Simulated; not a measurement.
## MnO₂: single-point calculation

MnO₂ (P-3m1, 3 atoms in the cell), computed with DFT PBE+U, scalar-relativistic, plane waves, PAW, Ueff = 3.9 eV on Mn d, no spin polarisation.

The structure derives from a Materials Project entry. It belongs to a series of runs on one base structure; here: no spin polarisation.

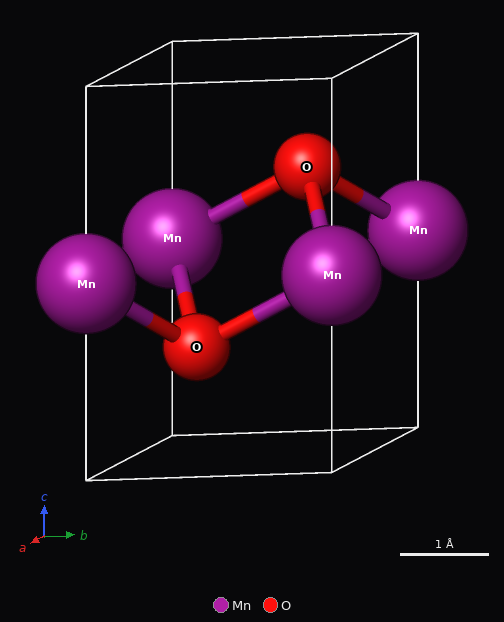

The input geometry (ball-and-stick view of the cell of the calculation, seen slightly off an axis).

## Input file
```yaml
crystal:
  lattice:
    - [2.8565781804, 0.0, 0.0]
    - [-1.4282890902, 2.4738692722, 0.0]
    - [0.0, 0.0, 4.6013740589]
  atoms:
    - { symbol: Mn, position: [0.0, 0.0, 0.5] }
    - { symbol: O, position: [0.6666666667, 0.3333333333, 0.29370743] }
    - { symbol: O, position: [0.3333333333, 0.6666666667, 0.70629257] }
basis:
  ecutwfc: 420
kpoints:
  mp_grid: { grid: [12, 12, 6] }
hamiltonian:
  xc: pbe
  hubbard: { sites: [{ species: Mn, l: d, u_eff: 3.9 }] }
scf:
  occupations: { method: gaussian, width: 0.02 }
output:
  forces: true
  stress: true
  eigenvalues: true
  write_density: true
  write_potential: true
  elf: true
  volumetric_format: npy
```

Run on 1 thread of Arm Neoverse V1, 24 GiB of memory available, shared host.

Launch command:
```bash
dft run input.yaml --threads 1 --pin off --max-ram 2560MiB --backend cpu --events-out ev --progress --plain --runs-dir out
```

## Log
```
Mn: projections on atomic orbitals take those of the free atom [Ne] 3s2 3p6 3d5 4s2, of charge +0.00 (hamiltonian.pseudopotentials.projection_atoms); the dataset's partial waves leave at most 9.0e-7 of an orbital's norm unspanned inside its sphere
O: projections on atomic orbitals take those of the free atom [He] 2s2 2p4, of charge +0.00 (hamiltonian.pseudopotentials.projection_atoms); the dataset's partial waves leave at most 1.9e-8 of an orbital's norm unspanned inside its sphere
Engine: dft, aarch64-unknown-linux-gnu
Pseudopotentials: kind: paw
Pseudopotential: Mn, paw, valence charge 15, recommended cutoff 420 eV (normal), Mn.paw
Pseudopotential: O, paw, valence charge 6, recommended cutoff 420 eV (normal), O.paw
Functional definition: PBE
  parameter kappa = 0.804
  parameter beta = 0.06672455060314922
  exchange = pbe_x(kappa = kappa, mu = beta*pi^2/3)
  correlation = pbe_c(beta = beta)
Crystal: 3 atoms, lattice volume = 32.517 Å³
Basis set: ecut = 420 eV, 615 PW (Γ), exchange–correlation on 40×40×64 points (8 copies of the dense FFT grid, shifted against one another)
Bands: 18, of which v1, the nominal top of the filled ones, is band 14 counted from 1 (13 counted from 0)
Symmetry: 12 space group operations
Space group: P-3m1 (ITA 164), of the structure as read, at distance tolerance 3.2e-5 Å
k-points: 100 of 864
Non-local potential: Mn, projectors of the file, l = 0: 3, l = 1: 2, l = 2: 3, l = 3: 1
Non-local potential: O, projectors of the file, l = 0: 2, l = 1: 2, l = 2: 1
PAW form: soft (Blöchl's): semilocal exchange-correlation on the pseudo side does not see the compensation charge
PAW one-centre angular grid: Mn, 590 points (default); XC on 64 Gauss nodes
PAW one-centre angular grid: O, 110 points (default); XC on 64 Gauss nodes
Initial density: superposition of atomic densities (chi_scale 0.1, normalization cell, long waves of neutral atoms under a Hubbard term (reshape's long-wave potential 0.12 eV rms, cloud 2.05 Å wide))
Initial wavefunctions: pseudopotential atomic-orbital guess
Functional: x = pbe(κ = 0.804, μ = 0.2195149727645171), c = pbe(β = 0.06672455060314922)
SCF iter   1: F=—  HF=-5032.275306 eV  |F-HF|=—  |Δ(HF+E_count)|=         —  Δρ=4.55e-1  dr2=7.21e1  ethr=3.10e-3  ⟨swp⟩=5.3  Hψ=7873  notcnv=0
preconditioner: auto → LDOS  [metal: Δε(μ)=0.009 eV  Ē_g=9.984 eV  σ=0.020 eV  W_gap=0.24  n_scr=8 (ndim 8)  ℏωp=28.4 eV  f_vac=0.097  D(μ)=1.58/eV (n_scr^D=22)  β→1.0]
SCF iter   2: F=—  HF=-5059.342677 eV  |F-HF|=—  |Δ(HF+E_count)|=    2.71e1  Δρ=7.80e-1  dr2=1.38e2  ethr=3.10e-3  ⟨swp⟩=7.3  Hψ=7451  notcnv=0  defer=48
SCF iter   3: F=—  HF=-5040.630056 eV  |F-HF|=—  |Δ(HF+E_count)|=    1.87e1  Δρ=5.25e-1  dr2=6.38e1  ethr=3.10e-3  ⟨swp⟩=4.4  Hψ=5293  notcnv=0  defer=43
SCF iter   4: F=—  HF=-5027.940666 eV  |F-HF|=—  |Δ(HF+E_count)|=    1.27e1  Δρ=7.92e-2  dr2=7.44e-1  ethr=3.10e-3  ⟨swp⟩=4.3  Hψ=5879  notcnv=0  defer=36
SCF iter   5: F=—  HF=-5028.232282 eV  |F-HF|=—  |Δ(HF+E_count)|=   2.92e-1  Δρ=7.73e-2  dr2=9.73e-1  ethr=2.76e-3  ⟨swp⟩=3.9  Hψ=4235  notcnv=0  defer=26
SCF iter   6: F=—  HF=-5028.182116 eV  |F-HF|=—  |Δ(HF+E_count)|=   5.02e-2  Δρ=3.51e-2  dr2=3.09e-1  ethr=2.76e-3  ⟨swp⟩=2.1  Hψ=2947  notcnv=0  defer=26
SCF iter   7: F=—  HF=-5028.277966 eV  |F-HF|=—  |Δ(HF+E_count)|=   9.58e-2  Δρ=3.84e-2  dr2=5.07e-1  ethr=1.14e-3  ⟨swp⟩=3.5  Hψ=3145  notcnv=0  defer=26
SCF iter   8: F=—  HF=-5028.244776 eV  |F-HF|=—  |Δ(HF+E_count)|=   3.32e-2  Δρ=1.54e-2  dr2=8.16e-2  ethr=1.14e-3  ⟨swp⟩=2.2  Hψ=2412  notcnv=0  defer=27
SCF iter   9: F=—  HF=-5028.239158 eV  |F-HF|=—  |Δ(HF+E_count)|=   5.62e-3  Δρ=7.84e-3  dr2=2.04e-2  ethr=3.02e-4  ⟨swp⟩=2.1  Hψ=2619  notcnv=0  defer=31
SCF iter  10: F=—  HF=-5028.237122 eV  |F-HF|=—  |Δ(HF+E_count)|=   2.04e-3  Δρ=5.67e-4  dr2=4.56e-5  ethr=7.56e-5  ⟨swp⟩=2.4  Hψ=2256  notcnv=0  defer=31
SCF iter  11: F=—  HF=-5028.237143 eV  |F-HF|=—  |Δ(HF+E_count)|=   2.09e-5  Δρ=2.09e-4  dr2=5.59e-6  ethr=1.69e-7  ⟨swp⟩=2.9  Hψ=3163  notcnv=0  defer=31
SCF iter  12: F=—  HF=-5028.237149 eV  |F-HF|=—  |Δ(HF+E_count)|=   6.37e-6  Δρ=1.60e-4  dr2=6.75e-6  ethr=2.07e-8  ⟨swp⟩=1.9  Hψ=2478  notcnv=0  defer=31
SCF iter  13: F=—  HF=-5028.237149 eV  |F-HF|=—  |Δ(HF+E_count)|=   1.14e-8  Δρ=3.59e-5  dr2=3.64e-7  ethr=2.07e-8  ⟨swp⟩=2.0  Hψ=1975  notcnv=0  defer=31
SCF iter  14: F=-5028.237149 eV  HF=-5028.237149 eV  |F-HF|=1.62e-9  |Δ(HF+E_count)|=   3.06e-8  Δρ=6.94e-6  dr2=8.82e-9  ethr=3.70e-10  ⟨swp⟩=10.7  Hψ=13015  notcnv=0
SCF 1 converged in 14 iterations: F = -5028.237149 eV  dr2 = 8.82e-9
  greatest PAW one-centre occupation: 1.000 electrons in one spin orbital (limit 2), on the Mn atom at site 0 (counted from 0), in its partial waves of l = 0
```

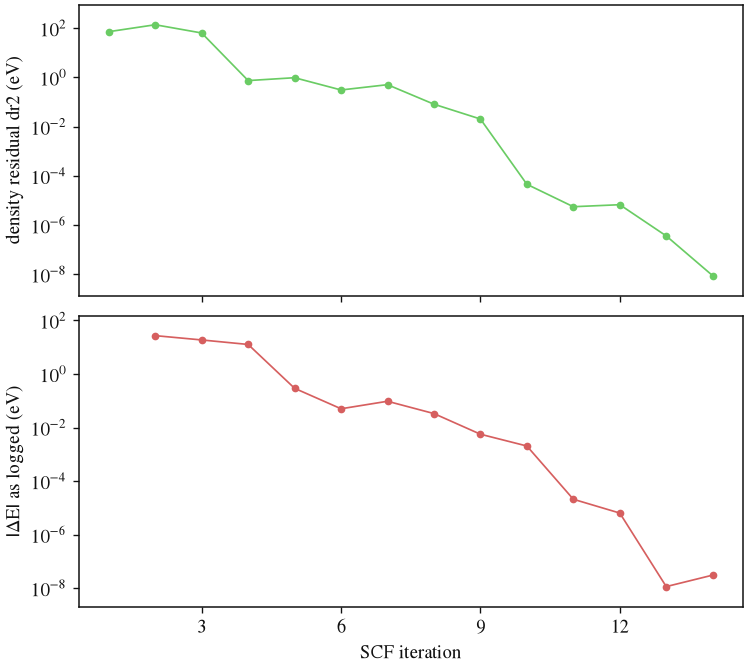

Convergence of the self-consistent field: density residual dr2 and size of the energy change against the SCF iteration. The residual falls almost steadily, with no more than small rises.

```
SCF converged after 14 iterations
Free energy (F): -5028.237149 eV
Harris-Foulkes:  -5028.237149 eV  (|F-HF|=1.62e-9)
Internal energy: -5028.236571 eV  (E = F + TS)
E sigma→0 (E₀):  -5028.236860 eV
Entropy (-TS):   -0.000578 eV (-0.193 meV/atom)
Fermi energy:    7.589789 eV
--- Per-component energies (eV) ---
  E_band       = -360.138470
  E_kinetic    = 650.285965
  E_local      = -3561.484822  (includes V_loc(G=0)·N_el)
  E_nonlocal   = 332.058397
  E_hartree    = 1456.515624
  E_xc         = -260.441245
  E_vxc        = -332.776043  (∫ρ·V_xc dr)
  E_hubbard    = 3.352455  (on-site DFT+U / exact-exchange correction)
  E_vhub       = -3.491728  (the Hubbard potential's part of the band-sum identity)
  E_paw        = -1609.037672  (= ΣΔE_a)
  E_vpaw       = -357.769890  (= ΣTr[D̂ρ^β])
  E_aug_tail   = 0.004777  (compensation charges beyond the density's cutoff)
  E_ewald      = -2039.490050
  E_smearing   = -0.000578  (= −TS)
  E_closure    = -0.000000  (closes the sum)
  Σ components = -5028.237149   (vs F -5028.237149, Δ=0.00e0)
--- Forces (eV/Å), atoms counted from 1 ---
  atom   1  Mn    -0.00000000     0.00000000     0.00000000
  atom   2  O      0.00000000     0.00000000    -0.00522118
  atom   3  O      0.00000000     0.00000000     0.00522118
  max |Σ_I F_I| component: 5.26e-31 eV/Å
--- Stress (GPa, compression-positive) ---
       -0.140361       0.000000       0.000000
       -0.000000      -0.140361       0.000000
       -0.000000       0.000000       1.882747
  P = ⅓ Tr σ = 0.5340 GPa (5.340 kbar)
--- Band table (eV; the first three rows and the last of 100) ---
  k-point 0: bands = ["-72.0033", "-41.2719", "-40.3814", "-40.3814", "-11.5908", "-9.3746", "2.3339", "2.8095", "2.8095", "5.9020", "5.9020", "6.5219", "6.5219", "6.7741", "9.5453", "11.8882", "11.8882", "15.1846"]
  k-point 1: bands = ["-72.0033", "-41.2720", "-40.3814", "-40.3814", "-11.5608", "-9.4238", "2.5015", "2.8135", "2.8135", "5.9003", "5.9003", "6.4672", "6.5103", "6.5103", "9.6002", "11.9003", "11.9003", "15.5259"]
  k-point 2: bands = ["-72.0033", "-41.2721", "-40.3814", "-40.3814", "-11.4969", "-9.5259", "2.8219", "2.8219", "2.9074", "5.8260", "5.8968", "5.8968", "6.4879", "6.4879", "9.6848", "11.9248", "11.9248", "16.3770"]
  k-point 99: bands = ["-71.9814", "-41.2398", "-40.5042", "-40.5042", "-9.7917", "-9.7917", "1.9656", "1.9656", "3.2319", "4.8855", "5.0202", "5.0202", "7.7002", "7.7002", "8.4363", "11.1930", "11.1930", "20.4997"]
Occupation matrices written to [file]
```

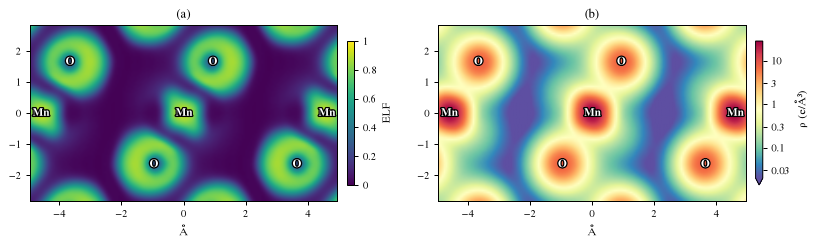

(a) ELF; (b) valence charge density (pseudo) on the (110) plane of the conventional cell. The plane passes through Mn and O nuclei. Mn–O (1.90 Å): ρ at the midpoint is about 0.77 e/Å³; the ELF is about 0.25 at the midpoint; a polar contact without a shared pair, in a metal. Away from the nuclei the density in this plane falls to 0.01 e/Å³ at its lowest. The strong features right at Mn lie inside the PAW spheres (semicore, d or f shells) and say nothing about bonding. Core electrons are frozen (PAW), so the fields are smoothed inside the atomic spheres.

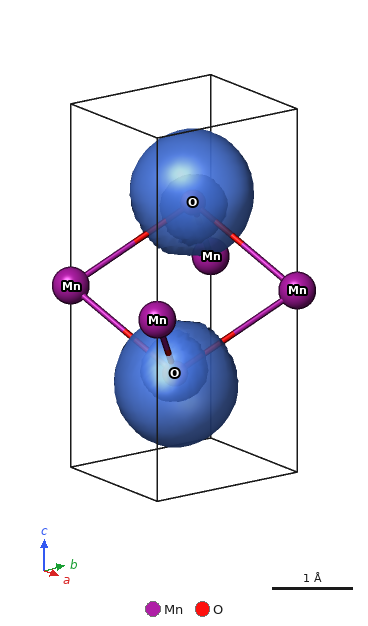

Isosurface of the electron localisation function at 0.75 (blue), seen slightly off an axis. Only the valence region is drawn (cores and ρ < 0.01 e/Å³ removed). Sticks mark near contacts. The outline is the cell set on symmetry axes. Along the contacts the grid gives the following. Mn–O (1.90 Å): the ELF is about 0.25 at the midpoint (a polar contact without a shared pair, in a metal).

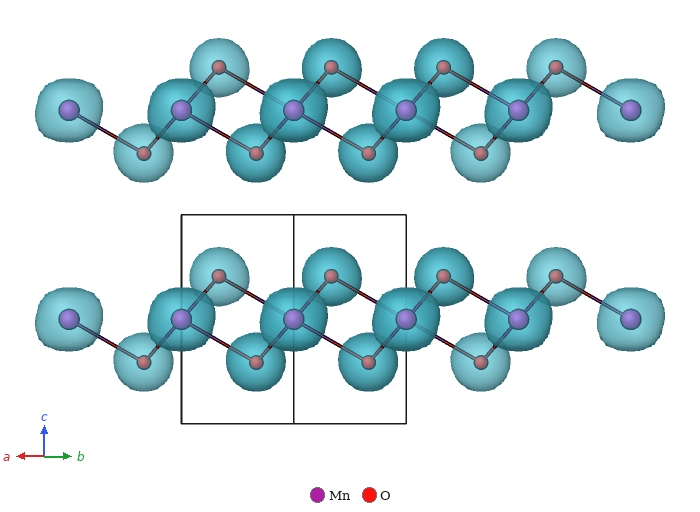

Isosurface of the valence electron density at 1.5 e/Å³ (cyan), seen along [110]. Sticks mark near contacts. The outline is the cell set on symmetry axes. At this value the density breaks into separate islands; it holds about 70 % of the electrons treated as valence (semicore included). It is pinched off along the Mn–O (1.90 Å) contacts. On the grid the lowest density along these lines, outside the cores, is 0.77 e/Å³ (Mn–O, 1.90 Å).

## Summary

```csv
quantity,value
outcome,converged
space group (tolerance 0.01 Å),P-3m1 (164)
electrons treated,27
free energy,−5028.2371 eV
Fermi energy,7.590 eV
gap on the k-point mesh,none (metallic)
pressure,0.53 GPa
largest force (length of the vector),0.005 eV/Å
wall time,8.6 s
peak memory,0.36 GiB
```

## Remarks

The run has no spin polarisation, so a magnetic state may lie lower.
